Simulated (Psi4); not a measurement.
**NO2 (nitrogen dioxide) at UPBE/cc-pVTZ**

What is the vertical doublet–quartet gap of NO2 (nitrogen dioxide) at UPBE/cc-pVTZ? 

The results are computed with Psi4 1.11.

2 further runs of the same task are left out: 2 set aside as unsound or not needed.

**Measured values to compare with.**

NIST CCCBDB quotes, for the gas: dipole moment 0.32 D.

The results are compared with them further down.

## 1. The molecule

NO2 has 3 atoms, charge 0, and is taken as a doublet. SMILES: `[O]N=O`. The coordinates come from a PBE0-D4/def2-TZVP relaxation.

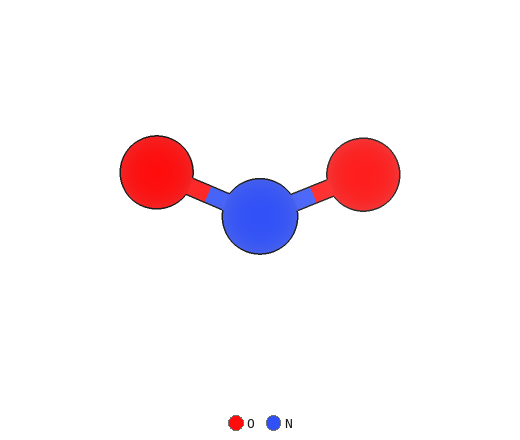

Viewed from a chosen angle; oxygen red, nitrogen blue.

## 2. Energy and gradient at UPBE/cc-pVTZ

input.in reads:

```
memory 2200 MB

molecule molecule1 {
  0 2
  O
  N 1 R2
  O 2 R3 1 A3

  R2 = 1.182713
  R3 = 1.182717
  A3 = 134.7938
  symmetry c1
}

set {
  basis                cc-pVTZ
  reference            uks
  puream               true
  e_convergence        1e-09
  d_convergence        1e-08
  scf_type             pk
  dft_radial_points    99
  dft_spherical_points 590
  maxiter              100
}

e_tot = gradient("pbe")
```

The run is started by

```sh
$ psi4 -i input.in -o input.out -n 1
```

input.out:

```text
[...]
  Running in c1 symmetry.
[...]
  Nuclear repulsion =   65.620561215286727
[...]
  Multiplicity = 2
[...]
  Nalpha       = 12
  Nbeta        = 11
[...]
    Number of basis functions: 90
[...]
   @UKS iter   1:  -204.88355761661524   -2.95842e-02   5.78634e-03 ADIIS/DIIS
[...]
   @UKS iter  11:  -204.96853597319483   -9.09495e-13   3.26348e-09 DIIS
[...]
   @S^2 Observed:                7.515634539E-01
[...]
    Orbital Energies [Eh]
    ---------------------
    Alpha Occupied:
       1A    -18.855622     2A    -18.855617     3A    -14.209928
       4A     -1.196278     5A     -1.055606     6A     -0.601249
       7A     -0.520737     8A     -0.516764     9A     -0.512654
      10A     -0.339245    11A     -0.326130    12A     -0.223789
    Alpha Virtual:
      13A     -0.114851    14A      0.161359    15A      0.266858
      16A      0.346896    17A      0.369256    18A      0.369744
      19A      0.437393    20A      0.500479    21A      0.531901
      22A      0.549258    23A      0.578433    24A      0.610279
      25A      0.616126    26A      0.861829    27A      0.862898
[...]
  @UKS Final Energy:  -204.96853597319483
   => Energetics <=
    Nuclear Repulsion Energy =             65.6205612152867275
    One-Electron Energy =                -410.1622234563639040
    Two-Electron Energy =                 163.3430225496126695
    DFT Exchange-Correlation Energy =     -23.7698962817303254
    Empirical Dispersion Energy =           0.0000000000000000
    VV10 Nonlocal Energy =                  0.0000000000000000
    Total Energy =                       -204.9685359731948324
[...]
 Multipole Moments:
 ------------------------------------------------------------------------------------
     Multipole            Electronic (a.u.)      Nuclear  (a.u.)        Total (a.u.)
 ------------------------------------------------------------------------------------
 L = 1.  Multiply by 2.5417464519 to convert [e a0] to [Debye]
 Dipole X            :         -0.0903096            0.0020756           -0.0882339
 Dipole Y            :         -0.0375900            0.0008641           -0.0367259
 Dipole Z            :         -0.0000000            0.0000000           -0.0000000
 Magnitude           :                                                    0.0955721
[...]
  -Total Gradient:
     Atom            X                  Y                   Z
    ------   -----------------  -----------------  -----------------
       1       -0.000135368152    -0.036493846015     0.000000000000
       2        0.026125655893     0.010881966366     0.000000000000
       3       -0.025989398465     0.025612249854     0.000000000000
[...]
```

Wall time 15 s (1 thread of AMD EPYC 9R45 (Zen 5), shared host); peak memory 0.73 GiB.

## 3. The quartet: a single-point energy at UPBE/cc-pVTZ

no2.xyz reads:

```xyz
3
NO2
O      0.209760    -1.082190     0.000620
N     -0.265470    -0.009110    -0.145890
O      0.055690     1.091300     0.145270
```

job.py reads:

```python
import psi4

psi4.set_memory(2200000000)
psi4.set_num_threads(1)
psi4.set_output_file('run.log', False)

with open('no2.xyz') as f:
    atoms = ''.join(f.readlines()[2:])
geom = psi4.geometry('0 4\n' + atoms + 'symmetry c1')

options = {'basis': 'cc-pVTZ', 'reference': 'uks', 'puream': True, 'e_convergence': 1e-09, 'd_convergence': 1e-08, 'scf_type': 'pk', 'dft_radial_points': 99, 'dft_spherical_points': 590, 'maxiter': 100}
psi4.set_options(options)

e_tot, wfn = psi4.energy("pbe", molecule=geom, return_wfn=True)
psi4.oeprop(wfn, "DIPOLE", "MULLIKEN_CHARGES", "MAYER_INDICES")
print(f'total energy {e_tot:.8f} hartree = {e_tot * 27.211386:.5f} eV')
```

The run is started by

```sh
$ python job.py
```

run.log:

```text
[...]
  Running in c1 symmetry.
[...]
  Nuclear repulsion =   65.620562169471725
[...]
  Multiplicity = 4
[...]
  Nalpha       = 13
  Nbeta        = 10
[...]
    Number of basis functions: 90
[...]
   @UKS iter   1:  -204.72789747250587    1.26076e-01   4.63107e-03 ADIIS/DIIS
[...]
   @UKS iter  11:  -204.78894844623247   -2.47269e-12   6.13137e-09 DIIS
[...]
   @S^2 Observed:                3.755138525E+00
[...]
    Orbital Energies [Eh]
    ---------------------
    Alpha Occupied:
       1A    -18.880636     2A    -18.880631     3A    -14.126952
       4A     -1.203844     5A     -1.072304     6A     -0.613978
       7A     -0.538642     8A     -0.525177     9A     -0.517323
      10A     -0.385699    11A     -0.355893    12A     -0.236504
      13A     -0.117117
    Alpha Virtual:
      14A      0.149932    15A      0.260471    16A      0.344594
      17A      0.375086    18A      0.376392    19A      0.441969
      20A      0.484320    21A      0.526130    22A      0.542264
      23A      0.570170    24A      0.596165    25A      0.603642
[...]
  @UKS Final Energy:  -204.78894844623247
   => Energetics <=
    Nuclear Repulsion Energy =             65.6205621694717252
    One-Electron Energy =                -410.0697487975927515
    Two-Electron Energy =                 163.5063222862731038
    DFT Exchange-Correlation Energy =     -23.8460841043845555
    Empirical Dispersion Energy =           0.0000000000000000
    VV10 Nonlocal Energy =                  0.0000000000000000
    Total Energy =                       -204.7889484462324674
[...]
 Multipole Moments:
 ------------------------------------------------------------------------------------
     Multipole            Electronic (a.u.)      Nuclear  (a.u.)        Total (a.u.)
 ------------------------------------------------------------------------------------
 L = 1.  Multiply by 2.5417464519 to convert [e a0] to [Debye]
 Dipole X            :         -0.0390361            0.0022473           -0.0367888
 Dipole Y            :         -0.0011768            0.0000679           -0.0011089
 Dipole Z            :          0.0000000            0.0000000            0.0000000
 Magnitude           :                                                    0.0368055
[...]
  Mulliken Charges: (a.u.)
   Center  Symbol    Alpha    Beta     Spin     Total
       1     O     4.49470  3.54715  0.94755 -0.04185
       2     N     4.01060  2.90570  1.10490  0.08370
       3     O     4.49470  3.54715  0.94755 -0.04185
   Total alpha = 13.00000, Total beta = 10.00000, Total charge = -0.00000
  Mayer Bond Indices:
  Total Bond Index:
  Irrep: 1 Size: 3 x 3
[...]
```

The script printed:

```text
total energy -204.78894845 hartree = -5572.59112 eV
```

Run time: 11 s. Hardware: 1 thread of AMD EPYC 9R45 (Zen 5), shared host; peak memory 0.74 GiB.

## 4. Summary of results

At UPBE/cc-pVTZ:

| quantity | value |
| --- | --- |
| doublet: total energy | -204.96854 Eh |
| doublet: dipole moment | 0.24 D |
| doublet: HOMO energy (highest over α and β) | -6.09 eV |
| doublet: LUMO energy (lowest over α and β) | -4.61 eV |
| doublet: ⟨S²⟩ | 0.752 |
| doublet: largest force on an atom | 1.877 eV/Å |
| quartet: total energy | -204.78895 Eh |
| quartet: dipole moment | 0.09 D |
| quartet: HOMO energy (highest over α and β) | -3.19 eV |
| quartet: ⟨S²⟩ | 3.755 |
| vertical energy of the quartet above the doublet | 4.887 eV |

At this shape the quartet lies 4.89 eV (113 kcal/mol) above the doublet. The largest force (doublet) is 1.88 eV/Å: the shape isn't a stationary point for this species at this level. Experiment gives 0.32 D for the dipole moment (NIST CCCBDB), so the computed value is 0.08 D (24 %) too low. Mulliken charges (quartet) run from -0.04 on O1 to +0.08 on N2; they depend strongly on the basis.
